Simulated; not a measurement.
Geometry relaxation of CH9ClSi2 (part 1 of 3)

The run: geometry relaxation of CH9ClSi2. Method and program: RKS PBE0-D4/def2-TZVP.

The geometry is a transition state displaced along its imaginary mode. The reaction was set up to form Si1–C7 and Cl2–H6 and to break Si1–Cl2 and H6–C7 (atoms counted from 1 in the order of the input); sticks are drawn by distance alone. Figures and captions count atoms from 1; the log counts them from 0 in places.

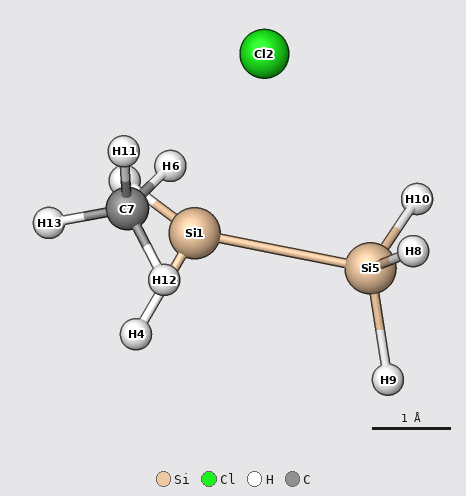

**Figure 1.** The starting structure (ball-and-stick view, seen at a tilt; atoms are numbered from 1 in the order of the input). Bond lengths as drawn: C–H 0.98 to 1.10 Å, H–Si 1.47 to 1.53 Å and Si–Si 2.31 Å.

### Input file
```yaml
crystal:
  periodic: [false, false, false]
  atoms:
    - {symbol: Si, position_ang: [-0.256348, -0.612697, -0.615967]}
    - {symbol: Cl, position_ang: [2.231220, -0.300142, -0.381088]}
    - {symbol: H, position_ang: [0.057928, -1.123088, -1.960406]}
    - {symbol: H, position_ang: [-1.716953, -0.177793, -0.765497]}
    - {symbol: Si, position_ang: [0.041341, -1.541112, 1.475077]}
    - {symbol: H, position_ang: [0.517984, 1.046502, -0.589036]}
    - {symbol: C, position_ang: [-0.157044, 1.748040, -0.689048]}
    - {symbol: H, position_ang: [0.474452, -0.451146, 2.377594]}
    - {symbol: H, position_ang: [-1.254826, -2.090427, 1.983570]}
    - {symbol: H, position_ang: [1.041126, -2.615775, 1.358728]}
    - {symbol: H, position_ang: [0.552320, 2.587468, -0.665739]}
    - {symbol: H, position_ang: [-0.860578, 1.813276, 0.133273]}
    - {symbol: H, position_ang: [-0.670320, 1.716894, -1.661560]}
basis:
  gaussian: {orbitals: def2-TZVP}
hamiltonian: {xc: pbe0, dispersion: d4}
relax: {f_tol: 0.005, max_steps: 200}
```

Hardware: 8 threads of Intel Xeon, 31 GiB of memory available, shared host.

Launched with:
```bash
dft run in.yaml --threads 8 --pin off --events-out ev --progress --plain --max-ram 19148MiB
```

### Log
```
Functional definition: PBE0
  name "PBE0"
  cite "Adamo & Barone, J. Chem. Phys. 110, 6158 (1999) doi:10.1063/1.478522"
  cite "Perdew, Burke & Ernzerhof, Phys. Rev. Lett. 77, 3865 (1996) doi:10.1103/PhysRevLett.77.3865"
  parent pbe
  parameter a = 0.25
  parameter kappa = 0.804
  parameter beta = 0.06672455060314922
  exchange = (1 - a)*pbe_x(kappa = kappa, mu = beta*pi^2/3) + a*exact_x
  correlation = pbe_c(beta = beta)
1380 factors; their error is unknown
mean field evaluation 1: about -29444.1454 eV, gradient 4.7e1 eV
mean field evaluation 2: about -29443.5540 eV, gradient 4.6e1 eV
mean field evaluation 4: about -29448.9340 eV, gradient 1.7e0 eV
mean field evaluation 8: about -29448.9407 eV, gradient 1.4e-1 eV
mean field evaluation 16: about -29449.0380 eV, gradient 1.4e-4 eV
mean field -29449.03803279 eV, -1082.2321864302 hartree, gradient 5.1e-5 eV, S^2 0.000000; 0 other end points of the search recorded, 0 dependent functions left out
the calculation of the forces begins
reference -29449.03806926 eV, -1082.2321877705 hartree; 30, 30 occupied and 166, 166 virtual orbitals, 1380 factors
relax step   1: F+E_penalty+E_count = -29449.30677062 eV  Δ(F+E_penalty+E_count) = +0.000e0 eV  max|allowed force component| = 4.772e0 eV/Å  Δτ_max = 0.0000 Å  (28 SCF iters, accepted)
these checks for a lower state are left out or cut short: starts, cluster_reference, orbital_swaps, neighbouring_geometries, increment
1380 factors; their error is unknown
mean field -29449.77600419 eV, -1082.2593063790 hartree, gradient 9.7e-6 eV, S^2 0.000000; 0 other end points of the search recorded, 0 dependent functions left out
[... from here on the field's lines of each further geometry are left out, up to the last ...]
relax step   2: F+E_penalty+E_count = -29450.03820576 eV  Δ(F+E_penalty+E_count) = -7.314e-1 eV  max|allowed force component| = 1.927e0 eV/Å  Δτ_max = 0.1971 Å  (29 SCF iters, accepted)
relax step   3: F+E_penalty+E_count = -29450.70230263 eV  Δ(F+E_penalty+E_count) = -6.641e-1 eV  max|allowed force component| = 1.227e0 eV/Å  Δτ_max = 0.1937 Å  (34 SCF iters, accepted)
relax step   4: F+E_penalty+E_count = -29451.26281693 eV  Δ(F+E_penalty+E_count) = -5.605e-1 eV  max|allowed force component| = 1.067e0 eV/Å  Δτ_max = 0.1983 Å  (28 SCF iters, accepted)
relax step   5: F+E_penalty+E_count = -29451.53843524 eV  Δ(F+E_penalty+E_count) = -2.756e-1 eV  max|allowed force component| = 6.447e-1 eV/Å  Δτ_max = 0.1900 Å  (28 SCF iters, accepted)
relax step   6: F+E_penalty+E_count = -29451.74112279 eV  Δ(F+E_penalty+E_count) = -2.027e-1 eV  max|allowed force component| = 5.302e-1 eV/Å  Δτ_max = 0.2000 Å  (28 SCF iters, accepted)
relax step   7: F+E_penalty+E_count = -29451.89429274 eV  Δ(F+E_penalty+E_count) = -1.532e-1 eV  max|allowed force component| = 4.163e-1 eV/Å  Δτ_max = 0.1993 Å  (27 SCF iters, accepted)
relax step   8: F+E_penalty+E_count = -29451.98855028 eV  Δ(F+E_penalty+E_count) = -9.426e-2 eV  max|allowed force component| = 2.222e-1 eV/Å  Δτ_max = 0.2000 Å  (27 SCF iters, accepted)
relax step   9: F+E_penalty+E_count = -29452.01748993 eV  Δ(F+E_penalty+E_count) = -2.894e-2 eV  max|allowed force component| = 9.819e-2 eV/Å  Δτ_max = 0.1756 Å  (26 SCF iters, accepted)
relax step  10: F+E_penalty+E_count = -29452.00599383 eV  Δ(F+E_penalty+E_count) = +1.150e-2 eV  max|allowed force component| = 3.341e-1 eV/Å  Δτ_max = 0.1743 Å  (27 SCF iters, rejected (line search))
relax step  11: F+E_penalty+E_count = -29452.02319539 eV  Δ(F+E_penalty+E_count) = -5.705e-3 eV  max|allowed force component| = 3.595e-2 eV/Å  Δτ_max = 0.0871 Å  (28 SCF iters, accepted)
relax step  12: F+E_penalty+E_count = -29452.02224779 eV  Δ(F+E_penalty+E_count) = +9.476e-4 eV  max|allowed force component| = 8.980e-2 eV/Å  Δτ_max = 0.1000 Å  (27 SCF iters, rejected (line search))
relax step  13: F+E_penalty+E_count = -29452.02503265 eV  Δ(F+E_penalty+E_count) = -1.837e-3 eV  max|allowed force component| = 1.767e-2 eV/Å  Δτ_max = 0.0500 Å  (27 SCF iters, accepted)
relax step  14: F+E_penalty+E_count = -29452.02619676 eV  Δ(F+E_penalty+E_count) = -1.164e-3 eV  max|allowed force component| = 2.997e-2 eV/Å  Δτ_max = 0.0492 Å  (27 SCF iters, accepted)
relax step  15: F+E_penalty+E_count = -29452.02692981 eV  Δ(F+E_penalty+E_count) = -7.330e-4 eV  max|allowed force component| = 8.626e-2 eV/Å  Δτ_max = 0.0732 Å  (27 SCF iters, accepted)
relax step  16: F+E_penalty+E_count = -29452.02714055 eV  Δ(F+E_penalty+E_count) = -2.107e-4 eV  max|allowed force component| = 6.749e-2 eV/Å  Δτ_max = 0.0452 Å  (27 SCF iters, accepted)
relax step  17: F+E_penalty+E_count = -29452.02793687 eV  Δ(F+E_penalty+E_count) = -7.963e-4 eV  max|allowed force component| = 6.316e-2 eV/Å  Δτ_max = 0.0671 Å  (26 SCF iters, accepted)
relax step  18: F+E_penalty+E_count = -29452.02831156 eV  Δ(F+E_penalty+E_count) = -3.747e-4 eV  max|allowed force component| = 2.739e-2 eV/Å  Δτ_max = 0.0204 Å  (28 SCF iters, accepted)
relax step  19: F+E_penalty+E_count = -29452.02878870 eV  Δ(F+E_penalty+E_count) = -4.771e-4 eV  max|allowed force component| = 1.320e-2 eV/Å  Δτ_max = 0.0569 Å  (27 SCF iters, accepted)
relax step  20: F+E_penalty+E_count = -29452.02911927 eV  Δ(F+E_penalty+E_count) = -3.306e-4 eV  max|allowed force component| = 8.321e-2 eV/Å  Δτ_max = 0.1343 Å  (26 SCF iters, accepted)
relax step  21: F+E_penalty+E_count = -29452.02954015 eV  Δ(F+E_penalty+E_count) = -4.209e-4 eV  max|allowed force component| = 3.443e-2 eV/Å  Δτ_max = 0.0211 Å  (28 SCF iters, accepted)
relax step  22: F+E_penalty+E_count = -29452.03027776 eV  Δ(F+E_penalty+E_count) = -7.376e-4 eV  max|allowed force component| = 2.438e-2 eV/Å  Δτ_max = 0.0562 Å  (28 SCF iters, accepted)
relax step  23: F+E_penalty+E_count = -29452.03246091 eV  Δ(F+E_penalty+E_count) = -2.183e-3 eV  max|allowed force component| = 9.396e-2 eV/Å  Δτ_max = 0.1998 Å  (27 SCF iters, accepted)
relax step  24: F+E_penalty+E_count = -29452.03162175 eV  Δ(F+E_penalty+E_count) = +8.392e-4 eV  max|allowed force component| = 1.797e-1 eV/Å  Δτ_max = 0.1528 Å  (26 SCF iters, rejected (line search))
relax step  25: F+E_penalty+E_count = -29452.03507729 eV  Δ(F+E_penalty+E_count) = -2.616e-3 eV  max|allowed force component| = 5.121e-2 eV/Å  Δτ_max = 0.0746 Å  (27 SCF iters, accepted)
relax step  26: F+E_penalty+E_count = -29452.03674202 eV  Δ(F+E_penalty+E_count) = -1.665e-3 eV  max|allowed force component| = 7.600e-2 eV/Å  Δτ_max = 0.0988 Å  (28 SCF iters, accepted)
relax step  27: F+E_penalty+E_count = -29452.03712591 eV  Δ(F+E_penalty+E_count) = -3.839e-4 eV  max|allowed force component| = 1.005e-1 eV/Å  Δτ_max = 0.1450 Å  (27 SCF iters, accepted)
relax step  28: F+E_penalty+E_count = -29452.03998232 eV  Δ(F+E_penalty+E_count) = -2.856e-3 eV  max|allowed force component| = 1.459e-1 eV/Å  Δτ_max = 0.1977 Å  (27 SCF iters, accepted)
relax step  29: F+E_penalty+E_count = -29452.04205898 eV  Δ(F+E_penalty+E_count) = -2.077e-3 eV  max|allowed force component| = 6.891e-2 eV/Å  Δτ_max = 0.0990 Å  (27 SCF iters, accepted)
relax step  30: F+E_penalty+E_count = -29452.04288328 eV  Δ(F+E_penalty+E_count) = -8.243e-4 eV  max|allowed force component| = 3.138e-2 eV/Å  Δτ_max = 0.0449 Å  (29 SCF iters, accepted)
relax step  31: F+E_penalty+E_count = -29452.04308194 eV  Δ(F+E_penalty+E_count) = -1.987e-4 eV  max|allowed force component| = 2.279e-2 eV/Å  Δτ_max = 0.0306 Å  (28 SCF iters, accepted)
relax step  32: F+E_penalty+E_count = -29452.04314032 eV  Δ(F+E_penalty+E_count) = -5.838e-5 eV  max|allowed force component| = 1.476e-2 eV/Å  Δτ_max = 0.0137 Å  (29 SCF iters, accepted)
relax step  33: F+E_penalty+E_count = -29452.04319492 eV  Δ(F+E_penalty+E_count) = -5.459e-5 eV  max|allowed force component| = 5.853e-3 eV/Å  Δτ_max = 0.0099 Å  (28 SCF iters, accepted)
relax step  34: F+E_penalty+E_count = -29452.04319056 eV  Δ(F+E_penalty+E_count) = +4.356e-6 eV  max|allowed force component| = 9.782e-3 eV/Å  Δτ_max = 0.0093 Å  (28 SCF iters, rejected (line search))
relax step  35: F+E_penalty+E_count = -29452.04321142 eV  Δ(F+E_penalty+E_count) = -1.650e-5 eV  max|allowed force component| = 2.379e-3 eV/Å  Δτ_max = 0.0046 Å  (22 SCF iters, accepted)
relax step  36: F+E_penalty+E_count = -29452.04323484 eV  Δ(F+E_penalty+E_count) = -2.342e-5 eV  max|allowed force component| = 1.419e-2 eV/Å  Δτ_max = 0.0203 Å  (27 SCF iters, accepted)
relax step  37: F+E_penalty+E_count = -29452.04325804 eV  Δ(F+E_penalty+E_count) = -2.321e-5 eV  max|allowed force component| = 9.770e-3 eV/Å  Δτ_max = 0.0141 Å  (29 SCF iters, accepted)
relax step  38: F+E_penalty+E_count = -29452.04327829 eV  Δ(F+E_penalty+E_count) = -2.024e-5 eV  max|allowed force component| = 4.097e-3 eV/Å  Δτ_max = 0.0110 Å  (28 SCF iters, accepted)
relax step  39: F+E_penalty+E_count = -29452.04329254 eV  Δ(F+E_penalty+E_count) = -1.425e-5 eV  max|allowed force component| = 4.480e-3 eV/Å  Δτ_max = 0.0181 Å  (29 SCF iters, accepted)
relax step  40: F+E_penalty+E_count = -29452.04330403 eV  Δ(F+E_penalty+E_count) = -1.149e-5 eV  max|allowed force component| = 5.118e-3 eV/Å  Δτ_max = 0.0106 Å  (28 SCF iters, accepted)
the calculation of the forces begins
reference -29451.81852665 eV, -1082.3343676946 hartree; 30, 30 occupied and 166, 166 virtual orbitals, 1380 factors
relax step  41: F+E_penalty+E_count = -29452.04330779 eV  Δ(F+E_penalty+E_count) = -3.755e-6 eV  max|allowed force component| = 4.566e-3 eV/Å  Δτ_max = 0.0038 Å  (21 SCF iters, accepted)
```

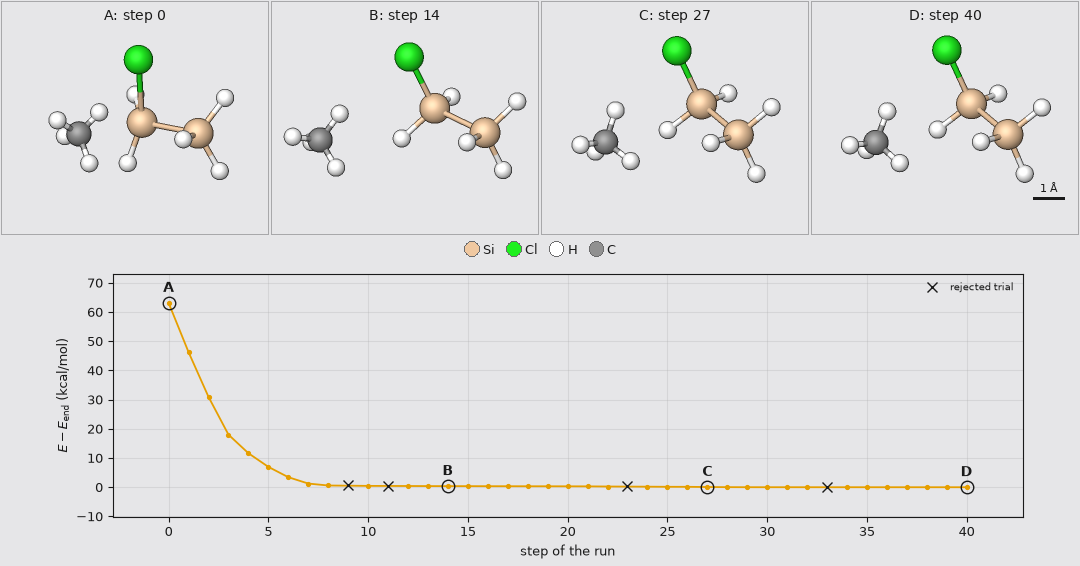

**Figure 2.** Frames of the relaxation (ball-and-stick view, seen at a tilt) above the curves, on which the letters mark them (the first geometry is step 0 here and step 1 in the log).

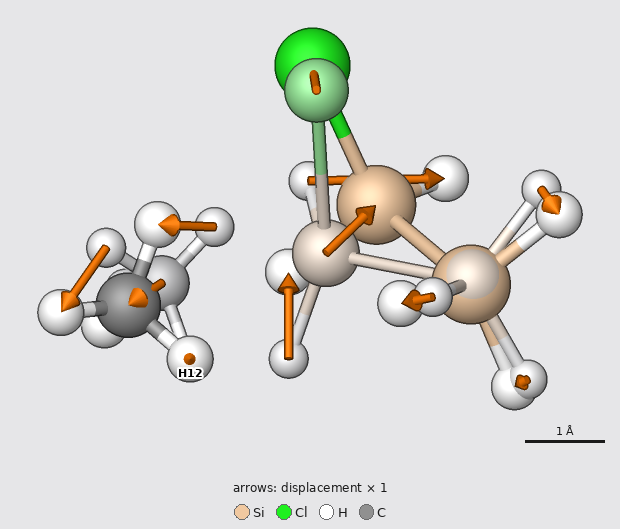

**Figure 3.** Start (faint) and end (solid) with the displacements as orange arrows, at true length (ball-and-stick view, seen at a tilt). The two geometries are laid on each other by the best rigid fit. The largest move after the best rigid fit is that of H3, 1.82 Å. By element the largest moves are H 1.82 Å, Cl 1.28 Å, Si 1.02 Å, C 0.78 Å. Among the contacts that change: Si1–Cl2 2.518 → 2.065 Å, H6–C7 0.979 → 1.090 Å, Si1–H4 1.531 → 1.484 Å, Si1–Si5 2.307 → 2.338 Å. Among the angles that change: Cl2–Si1–H4 156.4° → 107.8°, Cl2–Si1–Si5 80.7° → 108.8°, Cl2–Si1–H3 85.3° → 107.5°. Over 40 geometry steps the energy falls by 63.1 kcal/mol. The largest force component goes from 4.8 to 0.0046 eV/Å. The line search rejected the trial steps at points 9, 11, 23, 33 (counted from 0) and went back. (Atoms are counted from 1 in the order of the input.)

```
1380 factors; their error is unknown
mean field -29451.81848689 eV, -1082.3343662335 hartree, gradient 2.8e-5 eV, S^2 0.000000; 1 other end points of the search recorded, 0 dependent functions left out
the calculation of the forces begins
reference -29451.81852665 eV, -1082.3343676946 hartree; 30, 30 occupied and 166, 166 virtual orbitals, 1380 factors
Total energy: -29452.04334755 eV, -1082.3426297104 hartree
Atom 0 at     0.133417    -1.546838    -0.881543 Å, force     0.000523    -0.000221     0.003272 eV/Å
Atom 1 at     2.014453    -0.878322    -1.411655 Å, force     0.000933    -0.000013    -0.001238 eV/Å
Atom 2 at    -0.025398    -2.917335    -1.430934 Å, force     0.000166    -0.001038    -0.001331 eV/Å
Atom 3 at    -0.863650    -0.654428    -1.522979 Å, force    -0.000635     0.000287     0.000067 eV/Å
Atom 4 at    -0.041936    -1.534540     1.449876 Å, force    -0.001314     0.000742    -0.001278 eV/Å
Atom 5 at     0.755126     1.915731    -0.568165 Å, force    -0.004566     0.002946     0.000776 eV/Å
Atom 6 at    -0.193985     2.427346    -0.409073 Å, force     0.001739    -0.000508    -0.000935 eV/Å
Atom 7 at     0.205756    -0.165799     1.970575 Å, force     0.000172     0.001161     0.000556 eV/Å
Atom 8 at    -1.408546    -1.971644     1.845036 Å, force    -0.000405    -0.000353     0.000394 eV/Å
Atom 9 at     0.956729    -2.471762     2.026675 Å, force     0.000502    -0.000495    -0.000549 eV/Å
Atom 10 at    -0.016711     3.497707    -0.306923 Å, force    -0.000034    -0.003216    -0.000915 eV/Å
Atom 11 at    -0.664677     2.051778     0.499504 Å, force     0.000250    -0.000061    -0.002558 eV/Å
Atom 12 at    -0.850276     2.248108    -1.260492 Å, force     0.002668     0.000771     0.003738 eV/Å
Dipole moment:    -0.233120    -0.075652     0.113491 e Å
```

### Trajectory as extended XYZ (Å, eV, eV/Å), 41 frames, from step=1 to step=41
```
13
Properties=species:S:1:pos:R:3:forces:R:3 step=1 energy=-29449.30677
Si   -0.2563   -0.6127   -0.6160    0.4173  -0.5219  -0.1128
Cl    2.2312   -0.3001   -0.3811   -0.7916  -0.1316  -0.0640
H     0.0579   -1.1231   -1.9604   -0.0574  -0.2407  -0.0239
H    -1.7170   -0.1778   -0.7655    0.5450   0.0176   0.0974
Si    0.0413   -1.5411    1.4751   -0.2016  -0.2604   0.0458
H     0.5180    1.0465   -0.5890    4.0889  -3.9453   0.6553
C    -0.1570    1.7480   -0.6890   -4.0886   4.7724  -1.1401
H     0.4745   -0.4511    2.3776    0.0228   0.0609   0.0110
H    -1.2548   -2.0904    1.9836    0.0688   0.0148   0.0111
H     1.0411   -2.6158    1.3587    0.0848  -0.1110   0.0849
H     0.5523    2.5875   -0.6657   -0.2337   0.0248  -0.0017
H    -0.8606    1.8133    0.1333   -0.0294   0.1461   0.0270
H    -0.6703    1.7169   -1.6616    0.1747   0.1743   0.4098
13
Properties=species:S:1:pos:R:3:forces:R:3 step=2 energy=-29450.03821
Si   -0.1702   -0.6424   -0.5907    0.7819  -1.2382   0.0581
Cl    2.1730   -0.3727   -0.3690   -0.9059   0.1533  -0.1752
H     0.0641   -1.2965   -1.9030   -0.1879  -0.0746   0.0975
H    -1.5761   -0.1023   -0.7095    0.3928   0.0841   0.0317
Si    0.0464   -1.6684    1.4885   -0.3314  -0.0842  -0.0322
H     0.5377    1.1296   -0.6057    0.6659  -0.6702   0.1972
C    -0.2052    1.8887   -0.7465   -0.4898   1.9273  -0.4036
H     0.4801   -0.5556    2.3680    0.0485  -0.0097   0.0830
H    -1.2494   -2.1928    2.0174    0.0368  -0.0016  -0.0166
H     1.0420   -2.7604    1.4410    0.0530  -0.0073   0.0182
H     0.4817    2.7440   -0.7492   -0.1741   0.1478  -0.0186
H    -0.9133    1.9922    0.0698    0.0430  -0.1343   0.0269
H    -0.7105    1.8366   -1.7111    0.0672  -0.0925   0.1336
13
Properties=species:S:1:pos:R:3:forces:R:3 step=3 energy=-29450.70230
Si   -0.0576   -0.8000   -0.5879   -0.6038  -1.1184  -0.0113
Cl    1.9952   -0.3771   -0.4259    0.5674   0.2938  -0.1203
H     0.0357   -1.4648   -1.9121   -0.2154  -0.3513   0.1563
H    -1.3878   -0.0856   -0.6792    0.6004   0.1007   0.0234
Si    0.0243   -1.7551    1.5331   -0.2133  -0.1948  -0.1467
H     0.5585    1.2301   -0.6076   -1.0695   1.0741  -0.1660
C    -0.2121    2.0317   -0.7770    1.2269   0.3246   0.1697
H     0.4756   -0.6264    2.3977   -0.0129  -0.0773  -0.0366
H    -1.2711   -2.2620    2.0531   -0.0256  -0.0893   0.0586
H     1.0497   -2.8230    1.4899    0.0203  -0.0733   0.1739
H     0.4351    2.9145   -0.7899   -0.3258   0.2522  -0.0629
H    -0.9293    2.0976    0.0371    0.0473  -0.0733   0.0293
H    -0.7160    1.9201   -1.7314    0.0040  -0.0677  -0.0675
13
Properties=species:S:1:pos:R:3:forces:R:3 step=4 energy=-29451.26282
Si   -0.0292   -0.9669   -0.5970    0.0452  -0.3341   0.2558
Cl    1.9852   -0.3625   -0.4865   -0.0912   0.0137  -0.1712
H    -0.0369   -1.6484   -1.8931   -0.0624  -0.5696  -0.1024
H    -1.2159   -0.0775   -0.6808    0.3052   0.2210  -0.0076
Si   -0.0067   -1.8411    1.5512    0.2113   0.0772  -0.0012
H     0.5626    1.3740   -0.6121   -0.8742   0.9005  -0.1649
C    -0.2084    2.1616   -0.7880    1.0669  -0.1732   0.2293
H     0.4539   -0.6699    2.3731   -0.1236  -0.2003  -0.1548
H    -1.2943   -2.3204    2.0887   -0.1535  -0.1674   0.0509
H     1.0506   -2.8745    1.5614   -0.0013  -0.1826   0.1883
H     0.3807    3.0820   -0.8126   -0.3937   0.1999  -0.0636
H    -0.9277    2.1626    0.0303    0.0450   0.1150  -0.0242
H    -0.7135    1.9808   -1.7346    0.0264   0.0998  -0.0344
```

The PBE0-D4/def2-TZVP run behind this (13 atoms in its input) took 79 s of wall time on 8 threads of Intel Xeon Platinum 8488C. The machine was shared, so the time is rough. The program was a development build.
